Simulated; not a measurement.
**H_i (antibonding, by N) (+1) in a 72-atom cell of GaN (P6_3mc)**

One charge state (+1) of a hydrogen interstitial in GaN (P6_3mc), run in a cell of 72 host atoms with 1 H put in.

Program: an electronic-structure code. Level of theory: plane-wave PAW DFT, r2SCAN; relaxation and single points of a defect supercell at fixed charge in a uniform background. Results are calculated unless marked as measured.

## Step 1: The structure

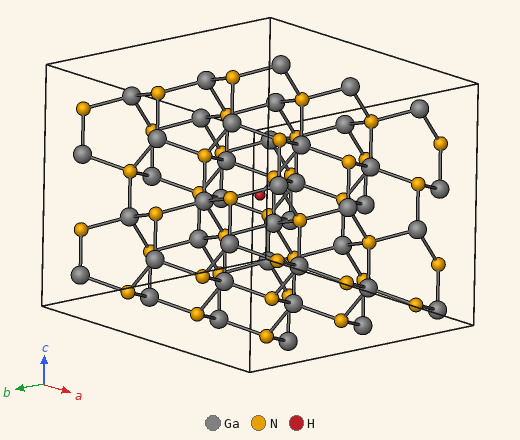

The starting structure, seen from a free direction (gallium grey, nitrogen orange, hydrogen red). Some periodic images of atoms are drawn too.

The cell holds 73 atoms: 36 Ga, 36 N and 1 H. Its edges and angles: a = 9.263 Å, b = 9.263 Å, c = 10.057 Å, α = 90.0°, β = 90.0°, γ = 120.0°. It derives from GaN (space group P6_3mc). Nearest the centre at fractional (0.614, 0.562, 0.405): H73 at 0.00 Å, N35 at 1.00 Å, Ga58 at 1.81 Å, Ga34 at 1.81 Å, Ga33 at 1.83 Å, N67 at 2.34 Å, N43 at 2.34 Å, N60 at 2.68 Å. The cell carries charge +1.

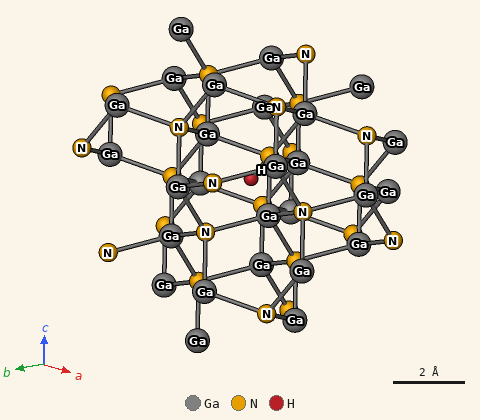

The atoms within 5 Å of the centre.

Coordinates:

```xyz
73
Lattice="9.2633 0.0000 0.0000 -4.6317 8.0223 0.0000 0.0000 0.0000 10.0566" Properties=species:S:1:pos:R:3 pbc="T T T"
Ga    1.5439    0.8914    2.5097
Ga    0.0000    1.7827    5.0238
N     1.5439    0.8914    4.4043
N     0.0000    1.7827    1.8901
Ga    1.5439    0.8914    7.5380
Ga    0.0000    1.7827   10.0521
N     1.5439    0.8914    9.4326
N     0.0000    1.7827    6.9184
Ga    0.0000    3.5655    2.5097
Ga   -1.5439    4.4568    5.0238
N     0.0000    3.5655    4.4043
N    -1.5439    4.4568    1.8901
Ga    0.0000    3.5655    7.5380
Ga   -1.5439    4.4568   10.0521
N     0.0000    3.5655    9.4326
N    -1.5439    4.4568    6.9184
Ga   -1.5439    6.2395    2.5097
Ga   -3.0878    7.1309    5.0238
N    -1.5439    6.2395    4.4043
N    -3.0878    7.1309    1.8901
Ga   -1.5439    6.2395    7.5380
Ga   -3.0878    7.1309   10.0521
N    -1.5439    6.2395    9.4326
N    -3.0878    7.1309    6.9184
Ga    4.6317    0.8914    2.5097
Ga    3.0878    1.7827    5.0238
N     4.6317    0.8914    4.4043
N     3.0878    1.7827    1.8901
Ga    4.6317    0.8914    7.5380
Ga    3.0878    1.7827   10.0521
N     4.6317    0.8914    9.4326
N     3.0878    1.7827    6.9184
Ga    3.0878    3.5655    2.5097
Ga    1.5439    4.4568    5.0238
N     3.0878    3.5655    4.4043
N     1.5439    4.4568    1.8901
Ga    3.0878    3.5655    7.5380
Ga    1.5439    4.4568   10.0521
N     3.0878    3.5655    9.4326
N     1.5439    4.4568    6.9184
Ga    1.5439    6.2395    2.5097
Ga    0.0000    7.1309    5.0238
N     1.5439    6.2395    4.4043
N     0.0000    7.1309    1.8901
Ga    1.5439    6.2395    7.5380
Ga    0.0000    7.1309   10.0521
N     1.5439    6.2395    9.4326
N     0.0000    7.1309    6.9184
Ga    7.7194    0.8914    2.5097
Ga    6.1755    1.7827    5.0238
N     7.7194    0.8914    4.4043
N     6.1755    1.7827    1.8901
Ga    7.7194    0.8914    7.5380
Ga    6.1755    1.7827   10.0521
N     7.7194    0.8914    9.4326
N     6.1755    1.7827    6.9184
Ga    6.1755    3.5655    2.5097
Ga    4.6317    4.4568    5.0238
N     6.1755    3.5655    4.4043
N     4.6317    4.4568    1.8901
Ga    6.1755    3.5655    7.5380
Ga    4.6317    4.4568   10.0521
N     6.1755    3.5655    9.4326
N     4.6317    4.4568    6.9184
Ga    4.6317    6.2395    2.5097
Ga    3.0878    7.1309    5.0238
N     4.6317    6.2395    4.4043
N     3.0878    7.1309    1.8901
Ga    4.6317    6.2395    7.5380
Ga    3.0878    7.1309   10.0521
N     4.6317    6.2395    9.4326
N     3.0878    7.1309    6.9184
H     3.0878    4.5076    4.0771
```

The host's dielectric constants go in as inputs: (5.83, 5.83, 6.02) for the electrons alone, (10.10, 10.10, 11.19) with the ions, computed on the host (DFPT, PBEsol, on the r2SCAN cell), and a cell off the functional's own equilibrium shifts the ionic part.

The relaxed host is scaled by −3.0 % along all axes; the dielectric constants are those of the unstrained host.

The cell's shortest repeat is 9.3 Å.

## Step 2: Geometry, r2SCAN

Random displacements of about 0.05 Å break the site symmetry at the start, so that the relaxation can reach a distorted minimum if there is one. Forces are taken at one point at (¼, ¼, ¼). The cell holds 1 electron fewer than the neutral one, with a uniform background that keeps it neutral on the whole.

The input, qp1.relax/input.yaml:

```yaml
crystal:
  lattice:
    - [3.08777437, 0.0, 0.0]
    - [-1.54388718, 2.67409104, 0.0]
    - [0.0, 0.0, 5.02831667]
  atoms:
    - { symbol: Ga, position: [0.66666667, 0.33333333, 0.49910624] }
    - { symbol: Ga, position: [0.33333333, 0.66666667, 0.99910624] }
    - { symbol: "N", position: [0.66666667, 0.33333333, 0.87589376] }
    - { symbol: "N", position: [0.33333333, 0.66666667, 0.37589376] }
  supercell: [3, 3, 2]
  defects:
    - { interstitial: { symbol: H, position: [0.614274, 0.561881, 0.405413] } }
total_charge: 1
basis:
  ecutwfc: 500
  xc_grid: 2
hamiltonian:
  xc: r2scan
  pseudopotentials: { kind: paw, paw: { folder: soft_1 } }
kpoints:
  mp_grid: { grid: [1, 1, 1], shift: [0.25, 0.25, 0.25] }
scf:
  occupations: { method: fixed }
  max_iter: 100
output:
  forces: true
  charged_corrections: { epsilon: [5.83, 5.83, 6.02], static_epsilon: [10.1, 10.1, 11.19] }
relax:
  f_tol: 0.02
  max_steps: 80
  random_displacement: { amplitude: 0.05, seed: 9255 }
checkpoint:
  write: "../qp1.relax.run"
  compress: false
  write_wavefunctions: true
  write_every: 100000
```

Run with:

```
> dft run input.yaml --threads 8 --pin off --max-ram 15073MiB --backend cpu --events-out ev --progress --plain --runs-dir out
```

Numbers of over 12 decimals in the logs are rounded to 6 here.

The program printed:

```text
[... repeated set-up lines and file paths are left out, and long positions are rounded to six places ...]
Engine: dft, aarch64-unknown-linux-gnu
Pseudopotentials: kind: paw
Pseudopotential: Ga, paw, valence charge 13, recommended cutoff 500 eV (meta_gga), soft_1/Ga.paw
Pseudopotential: N, paw, valence charge 5, recommended cutoff 500 eV (meta_gga), soft_1/N.paw
Pseudopotential: H, paw, valence charge 1, recommended cutoff 500 eV (meta_gga), soft_1/H.paw
Functional definition: r2SCAN
  parameter k0 = 0.174
  parameter k1 = 0.065
  parameter a1 = 4.9479
  exchange = r2scan_x(k0 = k0, k1 = k1, a1 = a1)
  correlation = r2scan_c
Crystal: 73 atoms, lattice volume = 747.338 Å³
Basis set: ecut = 500 eV, 18937 PW (Γ), exchange–correlation on 144×144×150 points (8 copies of the dense FFT grid, shifted against one another)
Bands: 397, of which v1, the nominal top of the filled ones, is band 324 counted from 1 (323 counted from 0)
Symmetry: 1 space group operations
k-points: 1
Non-local potential: Ga, projectors of the file, l = 0: 2, l = 1: 2, l = 2: 3, l = 3: 1
Non-local potential: N, projectors of the file, l = 0: 2, l = 1: 2, l = 2: 1
Non-local potential: H, projectors of the file, l = 0: 2, l = 1: 1
PAW form: soft (Blöchl's): semilocal exchange-correlation on the pseudo side does not see the compensation charge
PAW frozen core: Ga, regenerated for the run's functional (the file was generated under x = pbe(κ = 0.804, μ = 0.219515), c = pbe(β = 0.066725))
PAW frozen core: N, regenerated for the run's functional (the file was generated under x = pbe(κ = 0.804, μ = 0.219515), c = pbe(β = 0.066725))
PAW one-centre angular grid: Ga, 590 points (default); XC on 160 Gauss nodes
PAW one-centre angular grid: N, 302 points (default); XC on 160 Gauss nodes
PAW one-centre angular grid: H, 302 points (default); XC on 160 Gauss nodes
Initial density: superposition of atomic densities (chi_scale 0.1, normalization cell, long waves kept (reshape's long-wave potential 0.05 eV rms))
Initial wavefunctions: pseudopotential atomic-orbital guess
Functional: x = r2scan, c = r2scan; τ floored in thin density (d = 2e-4 eV/Å³)
SCF iter   1: F=—  HF=-150392.265274 eV  |F-HF|=—  |Δ(HF+E_count)|=         —  Δρ=1.33e-1  dr2=1.06e2  dr2_τ=1.32e1  ethr=3.10e-3  ⟨swp⟩=4.0  Hψ=1074  notcnv=0  defer=70
preconditioner: auto → Resta (q_TF=auto, 2.664 Å⁻¹)  ε∞=4.4  [insulator: Δε(μ)=5.018 eV  Ē_g=18.718 eV  n_scr=236 (ndim 8)  ℏωp=34.6 eV  f_vac=0.000  ε∞_Penn≈4.4]
SCF iter   2: F=—  HF=-150368.465305 eV  |F-HF|=—  |Δ(HF+E_count)|=    2.38e1  Δρ=5.65e-2  dr2=1.44e1  dr2_τ=1.47e0  ethr=3.10e-3  ⟨swp⟩=3.0  Hψ=765  notcnv=0  defer=71
SCF iter   3: F=—  HF=-150369.813147 eV  |F-HF|=—  |Δ(HF+E_count)|=    1.35e0  Δρ=1.96e-2  dr2=2.11e0  dr2_τ=1.24e-1  ethr=2.22e-3  ⟨swp⟩=2.0  Hψ=543  notcnv=0  defer=70
SCF iter   4: F=—  HF=-150369.733880 eV  |F-HF|=—  |Δ(HF+E_count)|=   7.93e-2  Δρ=4.38e-3  dr2=7.50e-2  dr2_τ=4.34e-3  ethr=3.26e-4  ⟨swp⟩=3.0  Hψ=657  notcnv=0  defer=71
SCF iter   5: F=—  HF=-150369.785560 eV  |F-HF|=—  |Δ(HF+E_count)|=   5.17e-2  Δρ=1.64e-3  dr2=1.78e-2  dr2_τ=2.13e-3  ethr=1.16e-5  ⟨swp⟩=3.0  Hψ=759  notcnv=0  defer=71
SCF iter   6: F=—  HF=-150369.773389 eV  |F-HF|=—  |Δ(HF+E_count)|=   1.22e-2  Δρ=4.57e-4  dr2=1.63e-3  dr2_τ=1.14e-4  ethr=2.75e-6  ⟨swp⟩=3.0  Hψ=766  notcnv=0  defer=71
SCF iter   7: F=—  HF=-150369.773070 eV  |F-HF|=—  |Δ(HF+E_count)|=   3.19e-4  Δρ=1.40e-4  dr2=9.83e-5  dr2_τ=1.86e-5  ethr=2.52e-7  ⟨swp⟩=2.0  Hψ=655  notcnv=0  defer=71
SCF iter   8: F=—  HF=-150369.773205 eV  |F-HF|=—  |Δ(HF+E_count)|=   1.34e-4  Δρ=5.56e-5  dr2=1.99e-5  dr2_τ=1.18e-6  ethr=1.54e-9  ⟨swp⟩=5.0  Hψ=1374  notcnv=0
SCF iter   9: F=-150369.773210 eV  HF=-150369.773212 eV  |F-HF|=2.01e-6  |Δ(HF+E_count)|=   7.40e-6  Δρ=2.17e-5  dr2=3.51e-6  dr2_τ=4.28e-7  ethr=1.54e-9  ⟨swp⟩=4.0  Hψ=1230  notcnv=0
SCF 1 converged in 9 iterations: F = -150369.773210 eV  dr2 = 3.51e-6
  greatest PAW one-centre occupation: 0.995 electrons in one spin orbital (limit 2), on the Ga atom at site 33 (counted from 0), in its partial waves of l = 2
relax step   1: F+E_penalty+E_count = -150369.77320995 eV  Δ(F+E_penalty+E_count) = +0.000e0 eV  max|allowed force component| = 6.447e0 eV/Å  Δτ_max = 0.0000 Å  (9 SCF iters, dr2 threshold 1.00e-5 eV, accepted)
[... the SCF cycles and remarks between the steps are left out from here to the last step ...]
relax step   2: F+E_penalty+E_count = -150372.79416505 eV  Δ(F+E_penalty+E_count) = -3.021e0 eV  max|allowed force component| = 2.606e0 eV/Å  Δτ_max = 0.1098 Å  (6 SCF iters, dr2 threshold 1.00e-4 eV, accepted)
relax step   3: F+E_penalty+E_count = -150372.80135594 eV  Δ(F+E_penalty+E_count) = -7.191e-3 eV  max|allowed force component| = 1.229e1 eV/Å  Δτ_max = 0.1149 Å  (7 SCF iters, dr2 threshold 1.00e-4 eV, accepted)
relax step   4: F+E_penalty+E_count = -150373.74186821 eV  Δ(F+E_penalty+E_count) = -9.405e-1 eV  max|allowed force component| = 1.345e0 eV/Å  Δτ_max = 0.1399 Å  (5 SCF iters, dr2 threshold 1.00e-4 eV, accepted)
relax step   5: F+E_penalty+E_count = -150373.76875298 eV  Δ(F+E_penalty+E_count) = -2.688e-2 eV  max|allowed force component| = 1.460e-1 eV/Å  Δτ_max = 0.0314 Å  (4 SCF iters, dr2 threshold 1.00e-4 eV, accepted)
relax step   6: F+E_penalty+E_count = -150373.77040347 eV  Δ(F+E_penalty+E_count) = -1.650e-3 eV  max|allowed force component| = 4.795e-2 eV/Å  Δτ_max = 0.0322 Å  (5 SCF iters, dr2 threshold 1.33e-6 eV, accepted)
relax step   7: F+E_penalty+E_count = -150373.77103184 eV  Δ(F+E_penalty+E_count) = -6.284e-4 eV  max|allowed force component| = 5.690e-2 eV/Å  Δτ_max = 0.0194 Å  (6 SCF iters, accepted)
SCF iter   1: F=—  HF=-150373.771375 eV  |F-HF|=—  |Δ(HF+E_count)|=         —  Δρ=3.60e-4  dr2=3.60e-4  dr2_τ=9.09e-4  ethr=3.02e-7  ⟨swp⟩=5.0  Hψ=1219  notcnv=0  defer=71
SCF iter   2: F=—  HF=-150373.771580 eV  |F-HF|=—  |Δ(HF+E_count)|=   2.05e-4  Δρ=1.88e-4  dr2=9.57e-5  dr2_τ=3.45e-6  ethr=5.55e-8  ⟨swp⟩=2.0  Hψ=725  notcnv=0  defer=68
SCF iter   3: F=—  HF=-150373.771346 eV  |F-HF|=—  |Δ(HF+E_count)|=   2.34e-4  Δρ=2.80e-5  dr2=4.79e-6  dr2_τ=8.43e-7  ethr=1.48e-8  ⟨swp⟩=2.0  Hψ=652  notcnv=0  defer=68
SCF iter   4: F=—  HF=-150373.771348 eV  |F-HF|=—  |Δ(HF+E_count)|=   1.17e-6  Δρ=1.25e-5  dr2=8.30e-7  dr2_τ=1.23e-7  ethr=7.39e-10  ⟨swp⟩=3.0  Hψ=684  notcnv=0  defer=68
SCF iter   5: F=—  HF=-150373.771348 eV  |F-HF|=—  |Δ(HF+E_count)|=  7.28e-10  Δρ=4.16e-6  dr2=1.14e-7  dr2_τ=4.99e-9  ethr=1.28e-10  ⟨swp⟩=2.0  Hψ=653  notcnv=0  defer=68
SCF iter   6: F=-150373.771348 eV  HF=-150373.771348 eV  |F-HF|=1.18e-8  |Δ(HF+E_count)|=   1.07e-8  Δρ=1.50e-6  dr2=1.45e-8  dr2_τ=1.30e-9  ethr=1.54e-11  ⟨swp⟩=4.0  Hψ=1332  notcnv=0
SCF 8 converged in 6 iterations: F = -150373.771348 eV  dr2 = 1.45e-8
relax step   8: F+E_penalty+E_count = -150373.77134750 eV  Δ(F+E_penalty+E_count) = -3.157e-4 eV  max|allowed force component| = 6.546e-3 eV/Å  Δτ_max = 0.0067 Å  (6 SCF iters, accepted)
NSCF: frozen V_eff on 1 k-points
the band table was solved once a step of the walk had ended and its energy, with any forces and stress, was formed, with the checks that follow a solve (1499 applications of the Hamiltonian). They found nothing against the state; [...]
iter 1 solved again at ethr=2.25e-12 eV; its pass at ethr=3.10e-3 eV (dr2=1.46e-8 eV) is discarded
SCF iter   1: F=—  HF=-150373.771348 eV  |F-HF|=—  |Δ(HF+E_count)|=         —  Δρ=1.50e-6  dr2=1.45e-8  dr2_τ=1.30e-9  ethr=2.25e-12  ⟨swp⟩=2.0  Hψ=1394  notcnv=0
SCF iter   2: F=-150373.771348 eV  HF=-150373.771348 eV  |F-HF|=1.40e-9  |Δ(HF+E_count)|=   2.65e-9  Δρ=7.24e-7  dr2=4.03e-9  dr2_τ=1.84e-10  ethr=2.24e-12  ⟨swp⟩=4.0  Hψ=1062  notcnv=0
SCF 9 converged in 2 iterations: F = -150373.771348 eV  dr2 = 4.03e-9
NSCF: frozen V_eff on 1 k-points
the band table was solved once a step of the walk had ended and its energy, with any forces and stress, was formed, with the checks that follow a solve (1123 applications of the Hamiltonian). They found nothing against the state; [...]
SCF converged after 2 iterations
Free energy (F): -150373.771348 eV
Harris-Foulkes:  -150373.771348 eV  (|F-HF|=1.40e-9)
Internal energy: -150373.771348 eV  (E = F + TS)
E sigma→0 (E₀):  -150373.771348 eV
Fermi energy:    10.606840 eV
--- Per-component energies (eV) ---
  E_band       = 291.462847
  E_kinetic    = 8807.854277
  E_local      = -48348.375171  (includes V_loc(G=0)·N_el)
  E_nonlocal   = -1900.147656
  E_hartree    = 31426.448704
  E_xc         = -4224.579410
  E_vxc        = -5115.025158  (∫ρ·V_xc dr)
  E_paw        = -77100.257198  (= ΣΔE_a)
  E_vpaw       = -16282.897078  (= ΣTr[D̂ρ^β])
  E_aug_tail   = 0.001287  (compensation charges beyond the density's cutoff)
  E_vtau       = 277.154726  (kinetic-family band-sum trace: ∫τ·v_τ [+ j·A + Jᵃ·Aᵃ] dr)
  E_ewald      = -59010.141496
  E_core_change = -24.574685  (= ΣΔE_core)
  E_smearing   = -0.000000  (= −TS)
  E_closure    = -0.000000  (closes the sum)
  E_deformation_potential = 19.866015  (in the stress; not in F)
  Σ components = -150373.771348   (vs F -150373.771348, Δ=0.00e0)
--- Forces (eV/Å), atoms counted from 1 ---
  atom   1  Ga     0.00139808     0.00017558    -0.00023269
  atom   2  Ga     0.00106396    -0.00108495     0.00009323
  [... 30 atoms left out ...]
  atom  33  Ga     0.00133951    -0.00480874    -0.00102548
  atom  34  Ga     0.00446827     0.00338394     0.00021115
  atom  35  N     -0.00067589     0.00608547     0.00569071
  atom  36  N     -0.00098786     0.00139373     0.00035366
  [... 6 atoms left out ...]
  atom  43  N      0.00192764    -0.00224480    -0.00071235
  [... 14 atoms left out ...]
  atom  58  Ga    -0.00653951     0.00544161    -0.00368685
  [... 1 atom left out ...]
  atom  60  N      0.00035865    -0.00020684    -0.00036225
  [... 5 atoms left out ...]
  atom  66  Ga     0.00145301    -0.00532006    -0.00168270
  atom  67  N      0.00260395    -0.00149011     0.00038091
  [... 5 atoms left out ...]
  atom  73  H      0.00105870    -0.00090892     0.00164880
  max |Σ_I F_I| component: 6.02e-3 eV/Å
--- Charged-cell corrections in eV (Makov–Payne, q = +1.000 e, ε = [10.100, 10.100, 11.190]) ---
  F (periodic)     = -150373.771348  (uncorrected; the corrections below are reported, never added to it)
  E_corr1          = +0.216368  (monopole, q²α_M/2ε̄L, of the cell on which ε is isotropic)
  F Makov-Payne    = -150373.554979  (F + E_corr1; no measured alignment; for a localised charge, not one spread in a band: unchecked)
  no potential alignment in this run, which stands beside a crystal: run the host's input off dft write-host-input, and read the two finished runs by dft place-levels (neither reads a slab, a wire or a sheet, whose cell leaves a vacuum)
--- Band table (eV) ---
  k-point 0: bands = ["-7.4537", "-6.3838", "-6.1746", "-6.1368", [... 389 left out ...] "20.7468", "20.7675", "20.8340", "21.0257"]
--- Relaxed structure (8 steps of the walk, 8 accepted, 0 SCFs on fresh bases) ---
  F+E_penalty+E_count = -150373.77134750 eV   max|allowed force component| = 6.546e-3 eV/Å
  atoms:
    - { symbol: Ga, position: [0.219549, 0.108345, 0.247843] }
    - { symbol: Ga, position: [0.108006, 0.220743, 0.499775] }
    [... 30 atoms left out ...]
    - { symbol: Ga, position: [0.551940, 0.436229, 0.235395] }
    - { symbol: Ga, position: [0.431192, 0.557139, 0.506981] }
    - { symbol: N, position: [0.563971, 0.460582, 0.433427] }
    - { symbol: N, position: [0.443423, 0.552927, 0.187578] }
    [... 6 atoms left out ...]
    - { symbol: N, position: [0.553633, 0.775722, 0.438004] }
    [... 14 atoms left out ...]
    - { symbol: Ga, position: [0.793074, 0.557201, 0.507523] }
    [... 1 atom left out ...]
    - { symbol: N, position: [0.777202, 0.553068, 0.187481] }
    [... 5 atoms left out ...]
    - { symbol: Ga, position: [0.776758, 0.887893, 0.500624] }
    - { symbol: N, position: [0.887445, 0.775521, 0.437781] }
    [... 5 atoms left out ...]
    - { symbol: H, position: [0.626742, 0.582810, 0.401204] }
```

The job ended after 2.2 min (8 threads of Arm Neoverse V1, shared host; peak memory 2.7 GiB; 16 min of CPU time).

The steps of the relaxation:

| step | energy less that of the first step (eV) | largest force component (eV/Å) |
| --- | --- | --- |
| 1 | 0.0000 | 6.4472 |
| 2 | -3.0210 | 2.6060 |
| 3 | -3.0281 | 12.2924 |
| 4 | -3.9687 | 1.3452 |
| 5 | -3.9955 | 0.1460 |
| 6 | -3.9972 | 0.0480 |
| 7 | -3.9978 | 0.0569 |
| 8 | -3.9981 | 0.0065 |

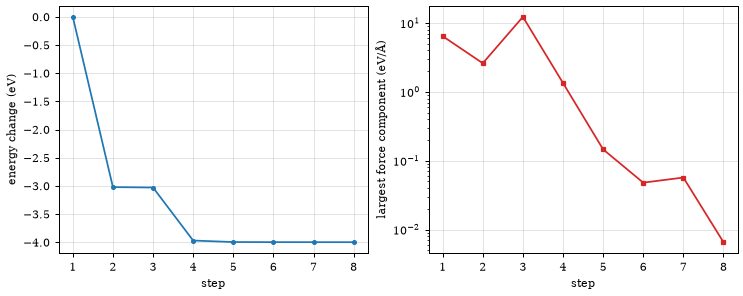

Energy and largest force along the relaxation.

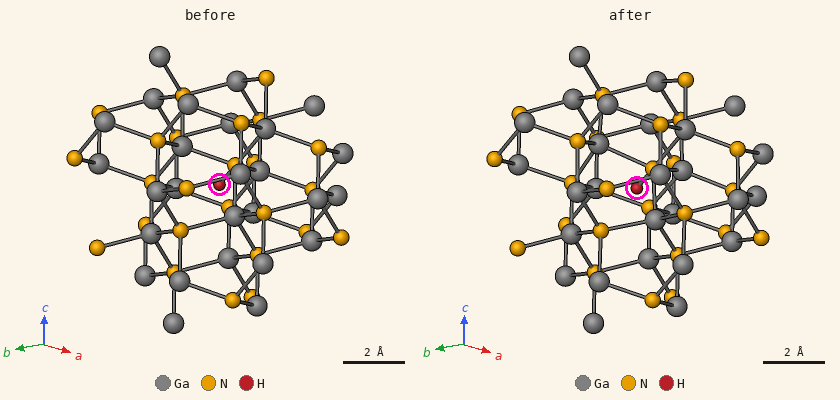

Before and after: the atoms that start within 5 Å of the centre. H73, which moves most, is ringed if it is among them.

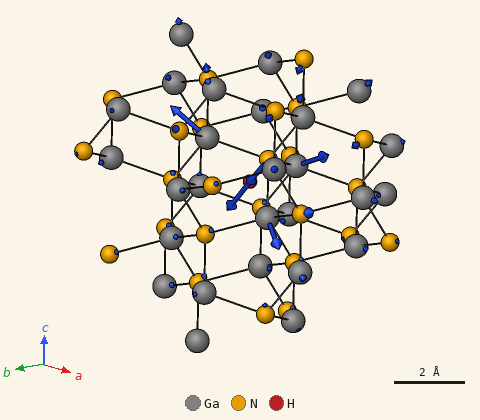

Displacements in the relaxation from the typed sites near the centre, exaggerated, the mean shift taken out; the longest in the cell stands for 0.17 Å.

The atoms that moved most (Å, from the sites as typed, ahead of the random displacement, the mean shift of all atoms taken out):

| atom | dx | dy | dz | length |
| --- | --- | --- | --- | --- |
| H73 | 0.018 | 0.170 | -0.037 | 0.175 |
| Ga58 | 0.133 | 0.015 | 0.085 | 0.159 |
| Ga34 | -0.131 | 0.015 | 0.080 | 0.154 |
| Ga33 | 0.004 | -0.064 | -0.137 | 0.152 |
| N35 | 0.003 | 0.131 | -0.040 | 0.137 |
| N28 | 0.002 | -0.058 | -0.017 | 0.060 |
| N64 | 0.015 | 0.001 | 0.041 | 0.044 |
| N32 | 0.003 | 0.032 | -0.026 | 0.041 |

The largest force component ends at 0.0065 eV/Å, within the tolerance of 0.02 eV/Å. The energy fell by 4.00 eV, counted from the randomly displaced start.

Neighbours of H73 at the end:

| atom | distance (Å) |
| --- | --- |
| N35 | 1.033 |
| Ga58 | 1.985 |
| Ga34 | 2.010 |
| Ga33 | 2.040 |
| N67 | 2.201 |
| N43 | 2.236 |
| Ga66 | 2.644 |
| N60 | 2.650 |
| N36 | 2.666 |
| Ga65 | 2.667 |
| Ga41 | 2.683 |

[end of part 1 of 2]

[Logs are printed without paths, hosts, clocks, repeated set-up lines and the standing remarks that a program may print on its own settings, such as how far it seeks lower states.]

[Hosts, paths, dates, database ids (printed as entryN), source tags and the programs' standing remarks are cut or masked in the printed files.]

[A defect's name tells the site on which it was built; relaxed atoms can leave that site.]

[For some hosts the program warned that the k-mesh of the response run may be too coarse for force constants and the static dielectric constant; such warnings are not shown here.]
